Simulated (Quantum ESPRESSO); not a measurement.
# Phonon dispersion of Mg

Mg (space group Im3̄m, No. 229); a = 3.509 Å. The phonons were computed with LDA in Quantum ESPRESSO from force constants that density-functional perturbation theory gave on 4 × 4 × 4 wavevectors (a plane-wave cutoff of 1143 eV and 12 × 12 × 12 k-points), at the computed lattice constants.

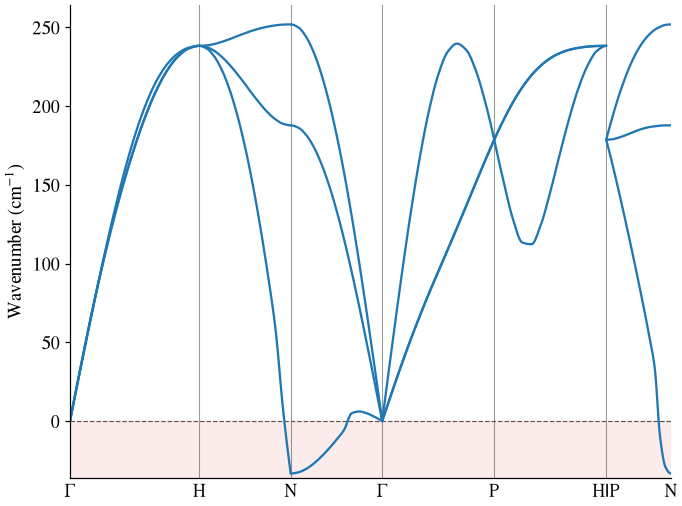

What lies below zero in the plot are imaginary frequencies. One branch dips below zero; the softest mode has 33.3i cm⁻¹, at N. A static lattice of this kind isn't a minimum of the energy with LDA: displacing the atoms along the softest mode lowers it. Vibrations at finite temperature, which this calculation leaves out, can still hold such a structure together.

This is not the usual form of Mg, which has the space group P6₃/mmc.

Wall times in the study that this comes from, which may hold more runs than are used here (LDA, Mg, 1 atom, k-mesh 12×12×12, cutoff 84 Ry, q-mesh 4×4×4), on shared hosts:

| program | run | hardware | wall time |
| --- | --- | --- | --- |
| Quantum ESPRESSO's ph.x | phonons by linear response | 4 MPI ranks of Arm Neoverse V2 | 20 min |
| Quantum ESPRESSO's matdyn.x | phonon dispersion | 1 thread of Arm Neoverse V2 | 0.47 s |

Each time is that of one step. Some steps read the files of earlier runs, which need not all be listed here.

[This study's Quantum ESPRESSO runs used version 7.5.]
